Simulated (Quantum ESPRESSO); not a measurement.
# SrO (Fm-3m): converging a phonon run, part 3 of 7

Which settings are enough for the phonons of SrO (Fm-3m)?

Quantum ESPRESSO 7.5; DFT LDA, scalar-relativistic, plane waves, GBRV ultrasoft pseudopotentials.

So far. Step 2 (A first look): A gap of 3.2 eV opens on this mesh, so the crystal is taken as an insulator; the start stands at -3.7 GPa. Step 4 (Ground state): The cell stands at 0.019 GPa, close enough for phonons. The relaxed cell has a = 5.066 Å (conventional setting).

The database entry behind the starting cell differs from later determinations by our own check (about 0.5 % short), so it need not match the best structure at ambient conditions.

**12. Response at one wavevector, cutoff 36 Ry**

It starts from a fresh copy of the ground state of step 11.

ph.in reads:

```
phonons
&inputph
   prefix = 'x'
   outdir = './tmp'
   fildyn = 's.dyn'
   tr2_ph = 1.0d-18
/
-1.000000000428 0.000000000000 0.000000000000
```

The run is started by

```bash
> OMP_NUM_THREADS=1 mpirun -n 4 ph.x -nk 4 -in ph.in > ph.out
```

The program printed:

```text
[banners, grids, parts of the stress and lines that vanish by symmetry left out]
[banner, memory and clock lines left out]
Program PHONON v.7.5

[...]
Exchange-correlation= PZ
                           (   1   1   0   0   0   0   0)
[...]
kinetic-energy cutoff     =      36.0000  Ry
     charge density cutoff     =     216.0000  Ry
     Exchange-correlation= PZ
                           (   1   1   0   0   0   0   0)
[...]
48 Sym. Ops., with inversion, found
[...]
number of k points=   118
[...]
End of band structure calculation
[...]
highest occupied, lowest unoccupied level (ev):     8.1425   11.2717
[...]
kinetic-energy cut-off    =      36.0000  Ry
     charge density cut-off    =     216.0000  Ry
     convergence threshold     =      1.0E-18
[...]
Exchange-correlation= PZ
                           (   1   1   0   0   0   0   0)
[...]
End of self-consistent calculation
     Convergence has been achieved
     Representation #   2 mode #   2
[...]
End of self-consistent calculation
     Convergence has been achieved
     Representation #   3 modes #   3   4
[...]
End of self-consistent calculation
     Convergence has been achieved
     Representation #   4 modes #   5   6
[...]
End of self-consistent calculation
     Convergence has been achieved
[...]
q = (   -1.000000000   0.000000000   0.000000000 )
[...]
freq (    1) =       3.775671 [THz] =     125.942812 [cm-1]
     freq (    2) =       3.775671 [THz] =     125.942812 [cm-1]
     freq (    3) =       5.941345 [THz] =     198.181951 [cm-1]
     freq (    4) =       7.329348 [THz] =     244.480727 [cm-1]
     freq (    5) =       7.329348 [THz] =     244.480727 [cm-1]
     freq (    6) =       9.356182 [THz] =     312.088628 [cm-1]
[...]
Mode symmetry, D_4h(4/mmm) point group:
     freq (   1-   2) =        125.9  [cm-1]   --> E_u  X_5' M_5'
     freq (   3-   3) =        198.2  [cm-1]   --> A_2u X_4' M_4'
     freq (   4-   5) =        244.5  [cm-1]   --> E_u  X_5' M_5'
     freq (   6-   6) =        312.1  [cm-1]   --> A_2u X_4' M_4'
```

It took 23 s on 4 MPI ranks of Arm Neoverse V2, shared host; 92 s of CPU time.

The highest mode lies at 312.1 cm⁻¹, +3.0 from the run before, and the lowest at 125.9 cm⁻¹.

**13. Response at one wavevector, cutoff 45 Ry**

It starts from a fresh copy of the ground state of step 4.

ph.in is that of step 12.

The program printed:

```text
[banners, grids, parts of the stress and lines that vanish by symmetry left out]
[banner, memory and clock lines left out]
Program PHONON v.7.5

[...]
Exchange-correlation= PZ
                           (   1   1   0   0   0   0   0)
[...]
kinetic-energy cutoff     =      45.0000  Ry
     charge density cutoff     =     270.0000  Ry
     Exchange-correlation= PZ
                           (   1   1   0   0   0   0   0)
[...]
48 Sym. Ops., with inversion, found
[...]
number of k points=   118
[...]
End of band structure calculation
[...]
highest occupied, lowest unoccupied level (ev):     8.1424   11.2713
[...]
kinetic-energy cut-off    =      45.0000  Ry
     charge density cut-off    =     270.0000  Ry
     convergence threshold     =      1.0E-18
[...]
Exchange-correlation= PZ
                           (   1   1   0   0   0   0   0)
[...]
End of self-consistent calculation
     Convergence has been achieved
     Representation #   2 mode #   2
[...]
End of self-consistent calculation
     Convergence has been achieved
     Representation #   3 modes #   3   4
[...]
End of self-consistent calculation
     Convergence has been achieved
     Representation #   4 modes #   5   6
[...]
End of self-consistent calculation
     Convergence has been achieved
[...]
q = (   -1.000000000   0.000000000   0.000000000 )
[...]
freq (    1) =       3.777489 [THz] =     126.003465 [cm-1]
     freq (    2) =       3.777489 [THz] =     126.003465 [cm-1]
     freq (    3) =       5.941103 [THz] =     198.173861 [cm-1]
     freq (    4) =       7.323754 [THz] =     244.294136 [cm-1]
     freq (    5) =       7.323754 [THz] =     244.294136 [cm-1]
     freq (    6) =       9.351569 [THz] =     311.934774 [cm-1]
[...]
Mode symmetry, D_4h(4/mmm) point group:
     freq (   1-   2) =        126.0  [cm-1]   --> E_u  X_5' M_5'
     freq (   3-   3) =        198.2  [cm-1]   --> A_2u X_4' M_4'
     freq (   4-   5) =        244.3  [cm-1]   --> E_u  X_5' M_5'
     freq (   6-   6) =        311.9  [cm-1]   --> A_2u X_4' M_4'
```

Elapsed: 41 s, on 4 MPI ranks.

The highest mode lies at 311.9 cm⁻¹, -0.2 from the run before, and the lowest at 126.0 cm⁻¹.

**14. Self-consistent run for the response, cutoff 56 Ry**

scf.in reads:

```
&control
   calculation = 'scf'
   prefix = 'x'
   outdir = './tmp'
   pseudo_dir = './pseudo'
   tprnfor = .true.
   tstress = .true.
/
&system
   ibrav = 2
   celldm(1) = 9.57258288
   nat = 2
   ntyp = 2
   ecutwfc = 56.0
   ecutrho = 336.0
   occupations = 'fixed'
   nbnd = 10
/
&electrons
   conv_thr = 1.0d-12
   mixing_beta = 0.7
   electron_maxstep = 100
/
ATOMIC_SPECIES
 Sr     87.6200  Sr.upf
 O      15.9990  O.upf
ATOMIC_POSITIONS crystal
 Sr     0.500000000   0.500000000   0.500000000
 O      0.000000000   0.000000000   0.000000000
K_POINTS automatic
 8 8 8 0 0 0
```

The run is started by

```bash
> OMP_NUM_THREADS=1 mpirun -n 4 pw.x -nk 4 -in scf.in > scf.out
```

The program printed:

```text
[banners, grids, parts of the stress and lines that vanish by symmetry left out]
[banner, memory and clock lines left out]
Program PWSCF v.7.5

[...]
kinetic-energy cutoff     =      56.0000  Ry
     charge density cutoff     =     336.0000  Ry
     scf convergence threshold =      1.0E-12
[...]
Exchange-correlation= SLA  PZ   NOGX NOGC
                           (   1   1   0   0   0   0   0)
[...]
48 Sym. Ops., with inversion, found
[...]
number of k points=    29
[...]
End of self-consistent calculation
[...]
highest occupied, lowest unoccupied level (ev):     8.1424   11.2708
!    total energy              =    -102.77562827 Ry
[...]
convergence has been achieved in  24 iterations
[...]
atom    1 type  1   force =     0.00000000    0.00000000   -0.00000000
     atom    2 type  2   force =    -0.00000000   -0.00000000    0.00000000
     Total force =     0.000000     Total SCF correction =     0.000000
[...]
total   stress  (Ry/bohr**3)                   (kbar)     P=       -0.17
[...]
XML data file, charge density, pseudopotentials, collected wavefunctions
```

Elapsed: 6.4 s, on 4 MPI ranks.

**15. Response at one wavevector, cutoff 56 Ry**

It starts from a fresh copy of the ground state of step 14.

ph.in is that of step 13.

The run is started by

```bash
> OMP_NUM_THREADS=1 mpirun -n 4 ph.x -nk 4 -in ph.in > ph.out
```

The program printed:

```text
[banners, grids, parts of the stress and lines that vanish by symmetry left out]
[banner, memory and clock lines left out]
Program PHONON v.7.5

[...]
Exchange-correlation= PZ
                           (   1   1   0   0   0   0   0)
[...]
kinetic-energy cutoff     =      56.0000  Ry
     charge density cutoff     =     336.0000  Ry
     Exchange-correlation= PZ
                           (   1   1   0   0   0   0   0)
[...]
48 Sym. Ops., with inversion, found
[...]
number of k points=   118
[...]
End of band structure calculation
[...]
highest occupied, lowest unoccupied level (ev):     8.1424   11.2708
[...]
kinetic-energy cut-off    =      56.0000  Ry
     charge density cut-off    =     336.0000  Ry
     convergence threshold     =      1.0E-18
[...]
Exchange-correlation= PZ
                           (   1   1   0   0   0   0   0)
[...]
End of self-consistent calculation
     Convergence has been achieved
     Representation #   2 mode #   2
[...]
End of self-consistent calculation
     Convergence has been achieved
     Representation #   3 modes #   3   4
[...]
End of self-consistent calculation
     Convergence has been achieved
     Representation #   4 modes #   5   6
[...]
End of self-consistent calculation
     Convergence has been achieved
[...]
q = (   -1.000000000   0.000000000   0.000000000 )
[...]
freq (    1) =       3.773180 [THz] =     125.859753 [cm-1]
     freq (    2) =       3.773180 [THz] =     125.859753 [cm-1]
     freq (    3) =       5.936436 [THz] =     198.018180 [cm-1]
     freq (    4) =       7.315384 [THz] =     244.014948 [cm-1]
     freq (    5) =       7.315384 [THz] =     244.014948 [cm-1]
     freq (    6) =       9.348151 [THz] =     311.820752 [cm-1]
[...]
Mode symmetry, D_4h(4/mmm) point group:
     freq (   1-   2) =        125.9  [cm-1]   --> E_u  X_5' M_5'
     freq (   3-   3) =        198.0  [cm-1]   --> A_2u X_4' M_4'
     freq (   4-   5) =        244.0  [cm-1]   --> E_u  X_5' M_5'
     freq (   6-   6) =        311.8  [cm-1]   --> A_2u X_4' M_4'
```

It took 68 s on 4 MPI ranks.

The highest mode lies at 311.8 cm⁻¹, -0.1 from the run before, and the lowest at 125.9 cm⁻¹.

**16. The series together: ecutwfc**

No sum rule. Series, by row:

| ecutwfc (Ry) | mode 1 (cm⁻¹) | mode 2 (cm⁻¹) | mode 3 (cm⁻¹) | mode 4 (cm⁻¹) | mode 5 (cm⁻¹) | mode 6 (cm⁻¹) | pressure (GPa) | CPU time (s) |
| --- | --- | --- | --- | --- | --- | --- | --- | --- |
| 16 | 124.6 | 124.6 | 190.3 | 246.4 | 246.4 | 336.7 | -121.5 | 45.2 |
| 22 | 124.6 | 124.6 | 199.2 | 236.6 | 236.6 | 291 | -36.81 | 77.1 |
| 29 | 125.6 | 125.6 | 197.8 | 241.3 | 241.3 | 309.1 | -6.29 | 96.3 |
| 36 | 125.9 | 125.9 | 198.2 | 244.5 | 244.5 | 312.1 | -0.45 | 103.6 |
| 45 | 126 | 126 | 198.2 | 244.3 | 244.3 | 311.9 | 0.02 | 182.6 |
| 56 | 125.9 | 125.9 | 198 | 244 | 244 | 311.8 | -0.02 | 295.9 |

Shifts of the modes along the series. Table of frequency less that of the tightest run by ecutwfc:

| ecutwfc (Ry) | mode 1 (cm⁻¹) | mode 3 (cm⁻¹) | mode 4 (cm⁻¹) | mode 6 (cm⁻¹) |
| --- | --- | --- | --- | --- |
| 16.0 | -1.23 | -7.67 | 2.4 | 24.8 |
| 22.0 | -1.3 | 1.19 | -7.41 | -20.8 |
| 29.0 | -0.26 | -0.24 | -2.68 | -2.74 |
| 36.0 | 0.08 | 0.16 | 0.47 | 0.27 |
| 45.0 | 0.14 | 0.15 | 0.28 | 0.11 |
| 56.0 | 0 | 0 | 0 | 0 |

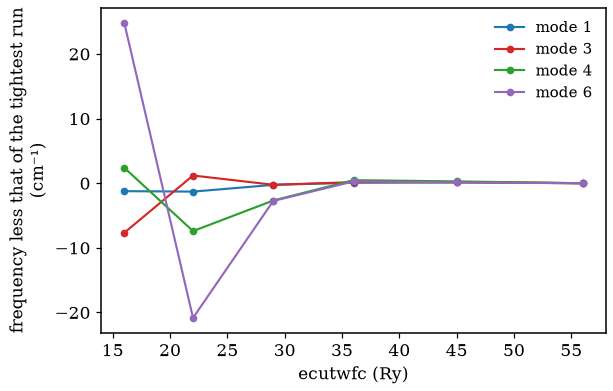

Frequency less that of the tightest run, plotted against ecutwfc.

The modes lie up to 24.8 cm⁻¹ from the reference run of the series, and 0.28 cm⁻¹ in the run next to it.

**17. Self-consistent run for the response, k mesh 2×2×2**

scf.in: that of step 14 with these lines changed.

```diff
@@ -13,4 +13,4 @@
    ntyp = 2
-   ecutwfc = 56.0
-   ecutrho = 336.0
+   ecutwfc = 45.0
+   ecutrho = 270.0
    occupations = 'fixed'
@@ -30,2 +30,2 @@
 K_POINTS automatic
- 8 8 8 0 0 0
+ 2 2 2 0 0 0
```

The run is started by

```bash
> OMP_NUM_THREADS=1 mpirun -n 4 pw.x -nk 2 -in scf.in > scf.out
```

The program printed:

```text
[banners, grids, parts of the stress and lines that vanish by symmetry left out]
[banner, memory and clock lines left out]
Program PWSCF v.7.5

[...]
kinetic-energy cutoff     =      45.0000  Ry
     charge density cutoff     =     270.0000  Ry
     scf convergence threshold =      1.0E-12
[...]
Exchange-correlation= SLA  PZ   NOGX NOGC
                           (   1   1   0   0   0   0   0)
[...]
48 Sym. Ops., with inversion, found
[...]
number of k points=     3
[...]
End of self-consistent calculation
[...]
highest occupied, lowest unoccupied level (ev):     8.3716   11.2603
!    total energy              =    -102.75967018 Ry
[...]
convergence has been achieved in  15 iterations
[...]
atom    1 type  1   force =     0.00000000    0.00000000    0.00000000
     atom    2 type  2   force =    -0.00000000   -0.00000000    0.00000000
     Total force =     0.000000     Total SCF correction =     0.000000
[...]
total   stress  (Ry/bohr**3)                   (kbar)     P=        4.29
[...]
XML data file, charge density, pseudopotentials, collected wavefunctions
```

The job ended after 1.6 s (4 MPI ranks; 6 s of CPU time).

**18. Response at one wavevector, k mesh 2×2×2**

The response is a sum over the zone, so the k mesh is scanned at a fixed cell.

It starts from a fresh copy of the ground state of step 17.

ph.in is that of step 15.

The run is started by

```bash
> OMP_NUM_THREADS=1 mpirun -n 4 ph.x -nk 2 -in ph.in > ph.out
```

The program printed:

```text
[banners, grids, parts of the stress and lines that vanish by symmetry left out]
[banner, memory and clock lines left out]
Program PHONON v.7.5

[...]
Exchange-correlation= PZ
                           (   1   1   0   0   0   0   0)
[...]
kinetic-energy cutoff     =      45.0000  Ry
     charge density cutoff     =     270.0000  Ry
     Exchange-correlation= PZ
                           (   1   1   0   0   0   0   0)
[...]
48 Sym. Ops., with inversion, found
[...]
number of k points=     8
[...]
End of band structure calculation
[...]
highest occupied, lowest unoccupied level (ev):     8.3716   11.2603
[...]
kinetic-energy cut-off    =      45.0000  Ry
     charge density cut-off    =     270.0000  Ry
     convergence threshold     =      1.0E-18
[...]
Exchange-correlation= PZ
                           (   1   1   0   0   0   0   0)
[...]
End of self-consistent calculation
     Convergence has been achieved
     Representation #   2 mode #   2
[...]
End of self-consistent calculation
     Convergence has been achieved
     Representation #   3 modes #   3   4
[...]
End of self-consistent calculation
     Convergence has been achieved
     Representation #   4 modes #   5   6
[...]
End of self-consistent calculation
     Convergence has been achieved
[...]
q = (   -1.000000000   0.000000000   0.000000000 )
[...]
freq (    1) =      -5.232660 [THz] =    -174.542749 [cm-1]
     freq (    2) =      -5.232660 [THz] =    -174.542749 [cm-1]
     freq (    3) =       2.891031 [THz] =      96.434430 [cm-1]
     freq (    4) =       2.891031 [THz] =      96.434430 [cm-1]
     freq (    5) =       5.334456 [THz] =     177.938306 [cm-1]
     freq (    6) =       6.220056 [THz] =     207.478751 [cm-1]
[...]
Mode symmetry, D_4h(4/mmm) point group:
     freq (   1-   2) =       -174.5  [cm-1]   --> E_u  X_5' M_5'
     freq (   3-   4) =         96.4  [cm-1]   --> E_u  X_5' M_5'
     freq (   5-   5) =        177.9  [cm-1]   --> A_2u X_4' M_4'
     freq (   6-   6) =        207.5  [cm-1]   --> A_2u X_4' M_4'
```

The job ended after 6.8 s (4 MPI ranks).

**19. Ground state, k mesh 3×3×3**

scf.in: that of step 17 with these lines changed.

```diff
@@ -30,2 +30,2 @@
 K_POINTS automatic
- 2 2 2 0 0 0
+ 3 3 3 0 0 0
```

The run is started by

```bash
> OMP_NUM_THREADS=1 mpirun -n 4 pw.x -nk 4 -in scf.in > scf.out
```

The program printed:

```text
[banners, grids, parts of the stress and lines that vanish by symmetry left out]
[banner, memory and clock lines left out]
Program PWSCF v.7.5

[...]
kinetic-energy cutoff     =      45.0000  Ry
     charge density cutoff     =     270.0000  Ry
     scf convergence threshold =      1.0E-12
[...]
Exchange-correlation= SLA  PZ   NOGX NOGC
                           (   1   1   0   0   0   0   0)
[...]
48 Sym. Ops., with inversion, found
[...]
number of k points=     4
[...]
End of self-consistent calculation
[...]
highest occupied, lowest unoccupied level (ev):     8.1805   11.8034
!    total energy              =    -102.77301976 Ry
[...]
convergence has been achieved in  22 iterations
[...]
atom    1 type  1   force =     0.00000000    0.00000000    0.00000000
     atom    2 type  2   force =     0.00000000    0.00000000    0.00000000
     Total force =     0.000000     Total SCF correction =     0.000000
[...]
total   stress  (Ry/bohr**3)                   (kbar)     P=        2.10
[...]
XML data file, charge density, pseudopotentials, collected wavefunctions
```

It took 2 s on 4 MPI ranks.

**20. Response at one wavevector, k mesh 3×3×3**

It starts from a fresh copy of the ground state of step 19.

ph.in is that of step 18.

The run is started by

```bash
> OMP_NUM_THREADS=1 mpirun -n 4 ph.x -nk 4 -in ph.in > ph.out
```

The program printed:

```text
[banners, grids, parts of the stress and lines that vanish by symmetry left out]
[banner, memory and clock lines left out]
Program PHONON v.7.5

[...]
Exchange-correlation= PZ
                           (   1   1   0   0   0   0   0)
[...]
kinetic-energy cutoff     =      45.0000  Ry
     charge density cutoff     =     270.0000  Ry
     Exchange-correlation= PZ
                           (   1   1   0   0   0   0   0)
[...]
48 Sym. Ops., with inversion, found
[...]
number of k points=    12
[...]
End of band structure calculation
[...]
highest occupied, lowest unoccupied level (ev):     8.1805   11.8034
[...]
kinetic-energy cut-off    =      45.0000  Ry
     charge density cut-off    =     270.0000  Ry
     convergence threshold     =      1.0E-18
[...]
Exchange-correlation= PZ
                           (   1   1   0   0   0   0   0)
[...]
End of self-consistent calculation
     Convergence has been achieved
     Representation #   2 mode #   2
[...]
End of self-consistent calculation
     Convergence has been achieved
     Representation #   3 modes #   3   4
[...]
End of self-consistent calculation
     Convergence has been achieved
     Representation #   4 modes #   5   6
[...]
End of self-consistent calculation
     Convergence has been achieved
[...]
q = (   -1.000000000   0.000000000   0.000000000 )
[...]
freq (    1) =       3.890954 [THz] =     129.788247 [cm-1]
     freq (    2) =       3.890954 [THz] =     129.788247 [cm-1]
     freq (    3) =       6.053143 [THz] =     201.911125 [cm-1]
     freq (    4) =       6.812711 [THz] =     227.247577 [cm-1]
     freq (    5) =       6.812711 [THz] =     227.247577 [cm-1]
     freq (    6) =       9.331526 [THz] =     311.266188 [cm-1]
[...]
Mode symmetry, D_4h(4/mmm) point group:
     freq (   1-   2) =        129.8  [cm-1]   --> E_u  X_5' M_5'
     freq (   3-   3) =        201.9  [cm-1]   --> A_2u X_4' M_4'
     freq (   4-   5) =        227.2  [cm-1]   --> E_u  X_5' M_5'
     freq (   6-   6) =        311.3  [cm-1]   --> A_2u X_4' M_4'
```

The job ended after 11 s (4 MPI ranks; 45 s of CPU time).

**21. Self-consistent run for the response, k mesh 4×4×4**

scf.in: that of step 19 with these lines changed.

```diff
@@ -30,2 +30,2 @@
 K_POINTS automatic
- 3 3 3 0 0 0
+ 4 4 4 0 0 0
```

The run is started by

```bash
> OMP_NUM_THREADS=1 mpirun -n 4 pw.x -nk 4 -in scf.in > scf.out
```

The program printed:

```text
[banners, grids, parts of the stress and lines that vanish by symmetry left out]
[banner, memory and clock lines left out]
Program PWSCF v.7.5

[...]
kinetic-energy cutoff     =      45.0000  Ry
     charge density cutoff     =     270.0000  Ry
     scf convergence threshold =      1.0E-12
[...]
Exchange-correlation= SLA  PZ   NOGX NOGC
                           (   1   1   0   0   0   0   0)
[...]
48 Sym. Ops., with inversion, found
[...]
number of k points=     8
[...]
End of self-consistent calculation
[...]
highest occupied, lowest unoccupied level (ev):     8.1499   11.2712
!    total energy              =    -102.77479486 Ry
[...]
convergence has been achieved in  17 iterations
[...]
atom    1 type  1   force =     0.00000000    0.00000000    0.00000000
     atom    2 type  2   force =     0.00000000    0.00000000    0.00000000
     Total force =     0.000000     Total SCF correction =     0.000000
[...]
total   stress  (Ry/bohr**3)                   (kbar)     P=        0.52
[...]
XML data file, charge density, pseudopotentials, collected wavefunctions
```

The job ended after 2.1 s (4 MPI ranks).

**22. Response at one wavevector, k mesh 4×4×4**

It starts from a fresh copy of the ground state of step 21.

ph.in is that of step 20.

The run is started by

```bash
> OMP_NUM_THREADS=1 mpirun -n 4 ph.x -nk 4 -in ph.in > ph.out
```

The program printed:

```text
[banners, grids, parts of the stress and lines that vanish by symmetry left out]
[banner, memory and clock lines left out]
Program PHONON v.7.5

[...]
Exchange-correlation= PZ
                           (   1   1   0   0   0   0   0)
[...]
kinetic-energy cutoff     =      45.0000  Ry
     charge density cutoff     =     270.0000  Ry
     Exchange-correlation= PZ
                           (   1   1   0   0   0   0   0)
[...]
48 Sym. Ops., with inversion, found
[...]
number of k points=    26
[...]
End of band structure calculation
[...]
highest occupied, lowest unoccupied level (ev):     8.1499   11.2712
[...]
kinetic-energy cut-off    =      45.0000  Ry
     charge density cut-off    =     270.0000  Ry
     convergence threshold     =      1.0E-18
[...]
Exchange-correlation= PZ
                           (   1   1   0   0   0   0   0)
[...]
End of self-consistent calculation
     Convergence has been achieved
     Representation #   2 mode #   2
[...]
End of self-consistent calculation
     Convergence has been achieved
     Representation #   3 modes #   3   4
[...]
End of self-consistent calculation
     Convergence has been achieved
     Representation #   4 modes #   5   6
[...]
End of self-consistent calculation
     Convergence has been achieved
[...]
q = (   -1.000000000   0.000000000   0.000000000 )
[...]
freq (    1) =       3.748694 [THz] =     125.042957 [cm-1]
     freq (    2) =       3.748694 [THz] =     125.042957 [cm-1]
     freq (    3) =       5.931097 [THz] =     197.840099 [cm-1]
     freq (    4) =       7.183446 [THz] =     239.613981 [cm-1]
     freq (    5) =       7.183446 [THz] =     239.613981 [cm-1]
     freq (    6) =       9.301968 [THz] =     310.280246 [cm-1]
[...]
Mode symmetry, D_4h(4/mmm) point group:
     freq (   1-   2) =        125.0  [cm-1]   --> E_u  X_5' M_5'
     freq (   3-   3) =        197.8  [cm-1]   --> A_2u X_4' M_4'
     freq (   4-   5) =        239.6  [cm-1]   --> E_u  X_5' M_5'
     freq (   6-   6) =        310.3  [cm-1]   --> A_2u X_4' M_4'
```

Elapsed: 16 s, on 4 MPI ranks; 63 s of CPU time.

(Part 3 of 7 ends here.)

[Host names and launcher messages were left out of these logs when they were recorded.]

[Logs are printed without paths, hosts, clocks, repeated set-up lines and the standing remarks that a program may print on its own settings, such as how far it seeks lower states.]

[Hosts, paths, dates, database ids (printed as entryN), source tags and the programs' standing remarks are cut or masked in the printed files.]
